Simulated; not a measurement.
# Lattice dynamics of Be2B (Fm-3m)

How does Be2B (Fm-3m) vibrate, and is this structure a minimum?

Main program and level: unnamed code; DFT PBEsol, scalar-relativistic, plane waves, PAW; PAW set soft_1.

### Step 1. Set-up

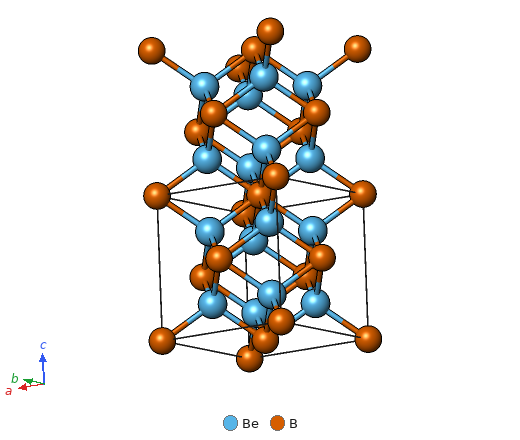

The cell as given, from a free direction (beryllium blue, boron orange). 1×1×2 cells are drawn. This picture shows the conventional cell, with its axes. Some periodic images of atoms are drawn too.

### Step 2. Rough relaxation

A rough relaxation comes first, because large forces or stress need no tight tolerances yet.

Input file input.yaml:

```yaml
crystal:
  lattice:
    - [0.0, 2.335, 2.335]
    - [2.335, 0.0, 2.335]
    - [2.335, 2.335, 0.0]
  atoms:
    - { symbol: Be, position: [0.25, 0.25, 0.25] }
    - { symbol: Be, position: [0.75, 0.75, 0.75] }
    - { symbol: B, position: [0.0, 0.0, 0.0] }
kpoints:
  mp_grid: { grid: [8, 8, 8] }
hamiltonian:
  xc: pbesol
  pseudopotentials: { kind: paw, paw: { folder: soft_1 }, xc_functional: pbe }
scf:
  occupations: { method: gaussian, width: 0.1 }
output:
  forces: true
  stress: true
  eigenvalues: true
relax:
  adjacent_minimum: "off"
  f_tol: 0.05
  max_steps: 80
  cell: { stress_tol: 0.5 }
```

Command:

```console
> dft run input.yaml --threads 4 --pin off --max-ram 10240MiB --backend cpu --events-out ev --progress --plain --runs-dir out
```

Numbers of over 12 decimals in the logs are rounded to 6 here.

What it wrote:

```text
The last accepted step is kept in <dir> (removed where the run ends without a failure and the disk answers)
Engine: dft, x86_64-unknown-linux-gnu
Pseudopotentials: kind: paw
Pseudopotential: Be, paw, valence charge 2, recommended cutoff 420 eV (normal), soft_1/Be.paw
Pseudopotential: B, paw, valence charge 3, recommended cutoff 420 eV (normal), soft_1/B.paw
Functional definition: PBEsol
[...]
F+E_penalty+E_count = -333.22603422 eV   max|allowed force component| = 4.626e-17 eV/Å   (the final SCF, on the basis selected at the relaxed cell)
  cell:  # Å, volume = 23.5287 Å³
    - [0, 2.274342, 2.274342]
    - [2.274342, 0, 2.274342]
    - [2.274342, 2.274342, 0]
  atoms:
    - { symbol: Be, position: [0.250000, 0.250000, 0.250000] }
    - { symbol: Be, position: [0.75, 0.75, 0.75] }
    - { symbol: B, position: [0, 0, 0] }
[key lines of the parts left out:]
SCF converged after 3 iterations
Free energy (F): -333.226034 eV
Fermi energy:    6.902524 eV
P = ⅓ Tr σ = 0.4204 GPa (4.204 kbar)
```

Elapsed: 0.71 s, on 4 threads of AMD EPYC 7R13 (Zen 3), shared host; peak memory 0.34 GiB; 2 s of CPU time.

Step by step:

```csv
step,energy less that of the first step (eV),largest force component (eV/Å),pressure (GPa),volume (Å³)
1,0.0000,0.0000,-9.93,25.46
2,-0.0501,0.0000,-4.54,24.37
3,-0.0615,0.0000,0.46,23.53
4*,-0.0610,0.0000,0.42,23.53
```

Relaxation steps marked * repeat the geometry before them on a plane-wave basis chosen anew for their cell, so energy and pressure can jump there.

The run keeps the 48 symmetry operations that it works with, so distortions that break them were not tested.

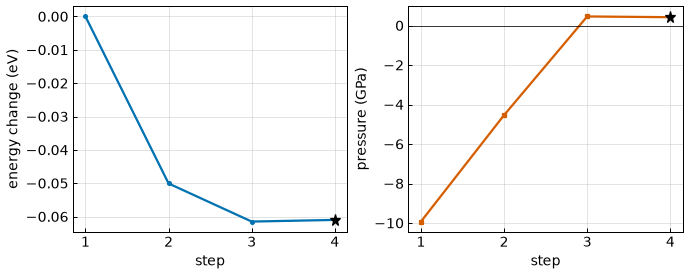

Energy and pressure along the relaxation. Stars mark steps on a basis chosen anew.

```csv
"conventional cell, symmetrised",before,after,change
a (Å),4.670,4.549,-2.6 %
b (Å),4.670,4.549,-2.6 %
c (Å),4.670,4.549,-2.6 %
volume (Å³/atom),8.49,7.84,-7.6 %
```

The relaxed structure:

```cif
data_structure
_symmetry_space_group_name_H-M 'P 1'
_symmetry_Int_Tables_number 1
_cell_length_a 3.2164
_cell_length_b 3.2164
_cell_length_c 3.2164
_cell_angle_alpha 60.000
_cell_angle_beta 60.000
_cell_angle_gamma 60.000
_cell_volume 23.53
loop_
_atom_site_label
_atom_site_type_symbol
_atom_site_fract_x
_atom_site_fract_y
_atom_site_fract_z
_atom_site_occupancy
Be1 Be 0.25000 0.25000 0.25000 1
Be2 Be 0.75000 0.75000 0.75000 1
B3 B 0.00000 0.00000 0.00000 1
```

This step gave:

| Property | Result |
| --- | --- |
| pressure | 0.4204 GPa |
| volume per atom | 7.843 Å³ |
| gap on the k-mesh | 0 eV |

In this step the volume went from 8.49 to 7.84 Å³/atom.

### Step 3. Relaxation

Harmonic phonons are second derivatives at a point where the forces vanish, and they are wanted at zero stress, so atoms and cell are relaxed first.

input.yaml, the sections that differ from step 2:

```yaml
crystal:
  lattice:
    - [0.0, 2.274341954, 2.274341954]
    - [2.274341954, 0.0, 2.274341954]
    - [2.274341954, 2.274341954, 0.0]
  atoms:
    - { symbol: Be, position: [0.25, 0.25, 0.25] }
    - { symbol: Be, position: [0.75, 0.75, 0.75] }
    - { symbol: B, position: [0.0, 0.0, 0.0] }
kpoints:
  mp_grid: { grid: [16, 16, 16] }
output:
  forces: true
  stress: true
  eigenvalues: true
  write_density: true
  write_potential: true
  elf: true
  volumetric_format: npy
relax:
  adjacent_minimum: "off"
  f_tol: 0.005
  max_steps: 80
  cell: { stress_tol: 0.05 }
# hamiltonian, scf: as in step 2
```

What it wrote:

```text
[...]
Crystal: 3 atoms, lattice volume = 23.529 Å³
Basis set: ecut = 420 eV, 459 PW (Γ), exchange–correlation on 48×48×48 points (8 copies of the dense FFT grid, shifted against one another)
Bands: 8, of which v1, the nominal top of the filled ones, is band 4 counted from 1 (3 counted from 0)
Symmetry: 48 space group operations
[...]
k-points: 145 of 4096
[...]
SCF iter   1: F=—  HF=-333.514273 eV  |F-HF|=—  |Δ(HF+E_count)|=         —  Δρ=4.85e-2  dr2=8.21e-1  ethr=3.10e-3  ⟨swp⟩=5.2  Hψ=8305  notcnv=0
[...]
SCF iter   6: F=-333.217772 eV  HF=-333.217772 eV  |F-HF|=7.67e-11  |Δ(HF+E_count)|=   1.50e-8  Δρ=1.14e-6  dr2=2.21e-10  ethr=1.43e-9  ⟨swp⟩=6.1  Hψ=4171  notcnv=0
SCF 1 converged in 6 iterations: F = -333.217772 eV  dr2 = 2.21e-10
[...]
relax step   1: F+E_penalty+E_count = -333.21777247 eV  Δ(F+E_penalty+E_count) = +0.000e0 eV  max|allowed force component| = 3.392e-17 eV/Å  Δτ_max = 0.0000 Å  P = +0.402 GPa  Ω = 23.529 Å³  (6 SCF iters, dr2 threshold 1.00e-7 eV, accepted)
Crystal: 3 atoms, lattice volume = 23.561 Å³
[...]
SCF iter   2: F=-333.217820 eV  HF=-333.217820 eV  |F-HF|=5.13e-8  |Δ(HF+E_count)|=   4.56e-6  Δρ=3.26e-5  dr2=2.79e-7  ethr=4.29e-9  ⟨swp⟩=5.3  Hψ=5395  notcnv=0
SCF 2 converged in 2 iterations: F = -333.217820 eV  dr2 = 2.79e-7
relax step   2: F+E_penalty+E_count = -333.21782030 eV  Δ(F+E_penalty+E_count) = -4.783e-5 eV  max|allowed force component| = 6.091e-17 eV/Å  Δτ_max = 0.0000 Å  P = +0.195 GPa  Ω = 23.561 Å³  energy of the carried Pulay correction = -1.272e-5 eV  (2 SCF iters, dr2 threshold 3.00e-7 eV, accepted)
Crystal: 3 atoms, lattice volume = 23.592 Å³
[...]
SCF iter   3: F=-333.217827 eV  HF=-333.217827 eV  |F-HF|=2.11e-9  |Δ(HF+E_count)|=   6.56e-8  Δρ=1.19e-5  dr2=3.61e-8  ethr=1.36e-9  ⟨swp⟩=6.6  Hψ=4335  notcnv=0
SCF 3 converged in 3 iterations: F = -333.217827 eV  dr2 = 3.61e-8
[...]
relax step   3: F+E_penalty+E_count = -333.21782698 eV  Δ(F+E_penalty+E_count) = -6.672e-6 eV  max|allowed force component| = 7.286e-17 eV/Å  Δτ_max = 0.0000 Å  P = -0.000 GPa  Ω = 23.592 Å³  energy of the carried Pulay correction = -2.475e-5 eV  (3 SCF iters, dr2 threshold 9.52e-8 eV, accepted)
[...]
SCF iter   3: F=-333.217857 eV  HF=-333.217857 eV  |F-HF|=1.19e-11  |Δ(HF+E_count)|=   1.12e-9  Δρ=4.12e-7  dr2=2.47e-11  ethr=1.00e-12  ⟨swp⟩=4.9  Hψ=4677  notcnv=0
SCF 4 converged in 3 iterations: F = -333.217857 eV  dr2 = 2.47e-11
relax step   4: F+E_penalty+E_count = -333.21785708 eV  Δ(F+E_penalty+E_count) = -3.011e-5 eV  max|allowed force component| = 6.785e-17 eV/Å  Δτ_max = 0.0000 Å  P = +0.002 GPa  Ω = 23.592 Å³  stress off target by 1.72e-3 GPa  SCF on the basis re-selected at this cell (its energy is not comparable with the rows above)  (3 SCF iters)
basis re-selected at this cell: Δ(F+E_penalty+E_count) = -3.011e-5 eV, ΔP = +0.002 GPa vs the last step (what re-selecting the basis moved, of the pressure what is left beyond the Pulay correction that the steps carried, after the strain that the cell walked since its last selection, with what the two solves' SCF thresholds leave and, on support functions, any second-order correction that the steps lacked; it is no m [...]
SCF converged after 3 iterations
Free energy (F): -333.217857 eV
[...]
Internal energy: -333.213844 eV  (E = F + TS)
E sigma→0 (E₀):  -333.215850 eV
Entropy (-TS):   -0.004013 eV (-1.338 meV/atom)
Fermi energy:    6.926323 eV
[...]
--- Stress (GPa, compression-positive) ---
        0.001722       0.000000       0.000000
        0.000000       0.001722       0.000000
        0.000000       0.000000       0.001722
  P = ⅓ Tr σ = 0.0017 GPa (0.017 kbar)
--- Band table (eV; the first three rows and the last of 145) ---
[...]
--- Relaxed structure (3 steps of the walk, 3 accepted, 1 SCFs on fresh bases) ---
[...]
cell:  # Å, volume = 23.5920 Å³
    - [0, 2.276382, 2.276382]
    - [2.276382, 0, 2.276382]
    - [2.276382, 2.276382, 0]
  atoms:
    - { symbol: Be, position: [0.25, 0.25, 0.25] }
    - { symbol: Be, position: [0.75, 0.75, 0.75] }
    - { symbol: B, position: [0, 0, 0] }
```

Wall time 1.9 s (4 threads); peak memory 0.41 GiB; 6.3 s of CPU time.

Little changed from the start: no atom moved by 0.005 Å and no cell edge by 0.1 %.

Numbers from this step:

- pressure: 0.001722 GPa
- volume per atom: 7.864 Å³

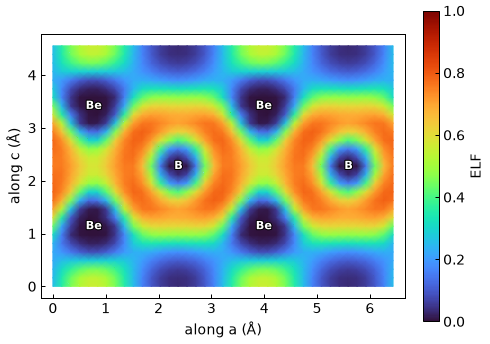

ELF in the ac plane of a cell with a along [110], b along [-110] and c along [001] of the cube at fractional y = 0.000, with atoms of Be and B within 0.2 Å of it. It is the smooth field of the valence electrons, not physical close to the nuclei. The map starts off the cell's origin, so that atoms lie inside it.

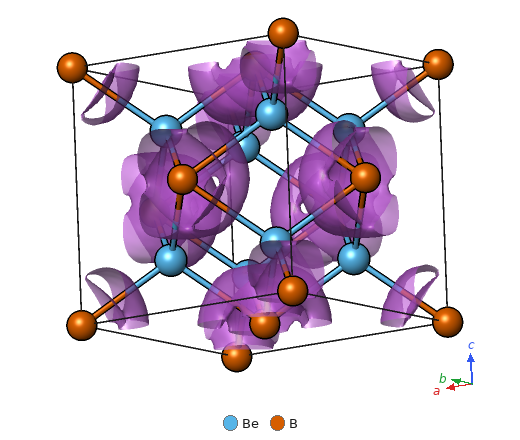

Surface of ELF = 0.71.

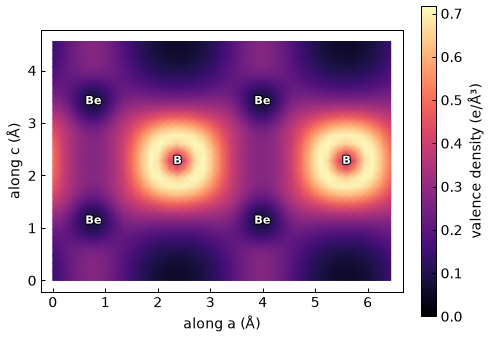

Valence density in the ac plane of a cell with a along [110], b along [-110] and c along [001] of the cube at fractional y = 0.000, with atoms of Be and B within 0.2 Å of it. It is the smooth field of the valence electrons, not physical close to the nuclei. The map starts off the cell's origin, so that atoms lie inside it.

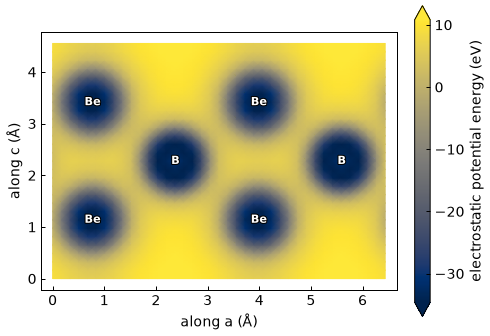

Electrostatic potential energy in the ac plane of a cell with a along [110], b along [-110] and c along [001] of the cube at fractional y = 0.000, with atoms of Be and B within 0.2 Å of it. With pseudopotentials it is smooth inside the atoms' cores, unlike the true potential. The map starts off the cell's origin, so that atoms lie inside it.

In this step the volume went from 7.84 to 7.86 Å³/atom.

### Step 4. Relaxing to small forces for the phonons

Phonons need a cell at rest on their own settings, so the relaxation is repeated with tight tolerances on forces and stress, using the mesh and the filling of the phonon run that follows.

input.yaml, the sections that differ from step 3:

```yaml
crystal:
  lattice:
    - [0.0, 2.2763821514, 2.2763821514]
    - [2.2763821514, 0.0, 2.2763821514]
    - [2.2763821514, 2.2763821514, 0.0]
  atoms:
    - { symbol: Be, position: [0.25, 0.25, 0.25] }
    - { symbol: Be, position: [0.75, 0.75, 0.75] }
    - { symbol: B, position: [0.0, 0.0, 0.0] }
scf:
  occupations: { method: methfessel_paxton, width: 0.2 }
output:
  forces: true
  stress: true
  eigenvalues: true
relax:
  adjacent_minimum: "off"
  f_tol: 0.001
  max_steps: 60
  cell: { stress_tol: 0.01 }
# kpoints, hamiltonian: as in step 3
```

What it wrote:

```text
[...]
Crystal: 3 atoms, lattice volume = 23.592 Å³
Basis set: ecut = 420 eV, 459 PW (Γ), exchange–correlation on 48×48×48 points (8 copies of the dense FFT grid, shifted against one another)
Bands: 8, of which v1, the nominal top of the filled ones, is band 4 counted from 1 (3 counted from 0)
Symmetry: 48 space group operations
[...]
k-points: 145 of 4096
[...]
--- Band table (eV; the first three rows and the last of 145) ---
[...]
--- Relaxed structure (2 steps of the walk, 2 accepted, 1 SCFs on fresh bases) ---
[...]
cell:  # Å, volume = 23.5911 Å³
    - [0, 2.276353, 2.276353]
    - [2.276353, 0, 2.276353]
    - [2.276353, 2.276353, 0]
  atoms:
    - { symbol: Be, position: [0.250000, 0.250000, 0.250000] }
    - { symbol: Be, position: [0.75, 0.75, 0.75] }
    - { symbol: B, position: [0, 0, 0] }
[key lines of the parts left out:]
SCF converged after 6 iterations
Free energy (F): -333.216153 eV
Fermi energy:    6.924931 eV
P = ⅓ Tr σ = -0.0054 GPa (-0.054 kbar)
```

The job ended after 1.5 s (4 threads; peak memory 0.4 GiB; 4.8 s of CPU time).

Little changed from the start: no atom moved by 0.005 Å and no cell edge by 0.1 %.

This step gave:

```yaml
pressure: -0.005415 GPa
```

The forces vanish by symmetry and the pressure is -0.005 GPa, within the tolerances set. The cell now holds 7.86 Å³/atom.

### Step 5. Modes at Γ

The zone centre comes first: it holds the modes that light can see, as far as symmetry allows. No field response is asked, since the mesh shows no gap.

input.yaml, the sections that differ from step 4:

```yaml
crystal:
  lattice:
    - [0.0, 2.2763530371, 2.2763530371]
    - [2.2763530371, 0.0, 2.2763530371]
    - [2.2763530371, 2.2763530371, 0.0]
  atoms:
    - { symbol: Be, position: [0.25, 0.25, 0.25] }
    - { symbol: Be, position: [0.75, 0.75, 0.75] }
    - { symbol: B, position: [0.0, 0.0, 0.0] }
output:
  eigenvalues: true
phonons:
  method: dfpt
# kpoints, hamiltonian, scf: as in step 4
# relax: removed
```

What it wrote:

```text
zone centre: on kpoints.mp_grid the ground state, and the responses unless they are solved on pairs of k-points, stand on 349 of the mesh's 4096 k-points, reduced under 8 symmetry operations, with k and −k counted as one. Each operation leaves every solved displacement unchanged or reverses it
[...]
Crystal: 3 atoms, lattice volume = 23.591 Å³
Basis set: ecut = 420 eV, 459 PW (Γ), exchange–correlation on 48×48×48 points (8 copies of the dense FFT grid, shifted against one another)
Bands: 8, of which v1, the nominal top of the filled ones, is band 4 counted from 1 (3 counted from 0)
Symmetry: 48 space group operations
k-points: 349 of 4096 (irreducible under 8 space group operations, time reversal used)
[...]
SCF iter   1: F=—  HF=-333.511167 eV  |F-HF|=—  |Δ(HF+E_count)|=         —  Δρ=4.83e-2  dr2=8.17e-1  ethr=3.10e-3  ⟨swp⟩=5.2  Hψ=19489  notcnv=0
[...]
SCF iter   7: F=-333.216153 eV  HF=-333.216153 eV  |F-HF|=1.71e-13  |Δ(HF+E_count)|=  1.05e-10  S|Δr|=    0.00e0  Δρ=7.81e-8  dr2=7.36e-13  ethr=1.00e-12  ⟨swp⟩=6.0  Hψ=10178  notcnv=0
SCF 1 converged in 7 iterations: F = -333.216153 eV  dr2 = 7.36e-13
[...]
DFPT response loops at Γ: preconditioner auto → Kerker (q_TF=auto, 2.228 Å⁻¹) (partly filled bands, converged f_vac=0.000); β = 1.00, the filter's whole step (`scf.mixing.beta` (0.50) is not read by the response loops under this deck's `scf.mixing.preconditioner`; to damp them name `kerker` or `kerker_dos`, under which they read `scf.mixing.beta`, and type it under 1.00, their step now; both keys bind the ground state too); Broyden in place of MSR1
SCF converged after 7 iterations
[...]
Free energy (F): -333.216153 eV
[...]
Internal energy: -333.215738 eV  (E = F + TS)
E sigma→0 (E₀):  -333.216049 eV
Entropy (-TS):   -0.000416 eV (-0.139 meV/atom)
Fermi energy:    6.924932 eV
[...]
--- Band table (eV; the first three rows and the last of 349) ---
[...]
--- Phonons (Γ-DFPT): 2 representative perturbations + reference, on 349 of 4096 k-points (Σ response iterations 5) ---
  k mesh reduced under 8 symmetry operations, with k and −k counted as one. Each operation leaves every solved displacement unchanged or reverses it
  ASR residual: 2.274e-5 → 0.000e0 eV/Å²; symmetrization residual: 1.791e-7 eV/Å²
  ASR residual per site (eV/Å²): 3.55e-6 3.55e-6 2.27e-5
  Γ frequencies (cm⁻¹): 0.00 0.00 0.00 512.15 512.15 512.15 704.14 704.14 704.14
  non-analytic LO–TO correction: not included (Born effective charges unavailable; polar crystals: no LO–TO splitting at Γ)
```

Elapsed: 3.2 s, on 4 threads; peak memory 0.57 GiB.

Numbers from this step:

| Quantity | Value |
| --- | --- |
| sum-rule residual before enforcement | 2.27e-5 eV/Å² |
| point group | m-3m |
| highest optical mode at the zone centre (no LO-TO term) | 704.1 cm⁻¹ |
| lowest optical zone-centre mode | 512.1 cm⁻¹ |

Patterns of degenerate modes are one choice out of their space. The modes at Γ (shares of kinetic energy by element, %):

```csv
mode,frequency (cm⁻¹),symmetry,Be %,B %
1,0.0,acoustic,63,37
2,0.0,acoustic,63,37
3,0.0,acoustic,63,37
4,512.1,T2g,100,0
5,512.1,T2g,100,0
6,512.1,T2g,100,0
7,704.1,T1u,37,63
8,704.1,T1u,37,63
9,704.1,T1u,37,63
```

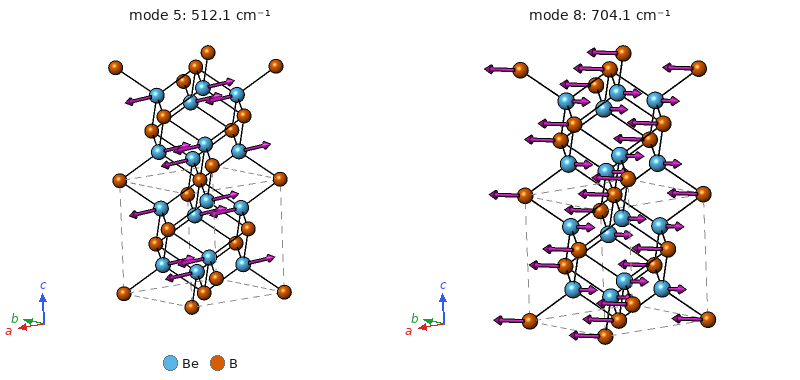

Displacement patterns of modes 5 and 8 at Γ; arrows are exaggerated. 1×1×2 conventional cells are drawn. Some periodic images of atoms are drawn too.

Before it was imposed, the acoustic sum rule was missed by 2.3e-5 eV/Å². Small misses are needed for a sound result but don't prove that mesh and cutoff are converged. The lowest optical mode is real, 512 cm⁻¹.

(Part 1 of 2 ends here.)

[Logs are printed without paths, hosts, clocks, repeated set-up lines and the standing remarks that a program may print on its own settings, such as how far it seeks lower states.]

[Hosts, paths, dates, database ids (printed as entryN), source tags and the programs' standing remarks are cut or masked in the printed files.]
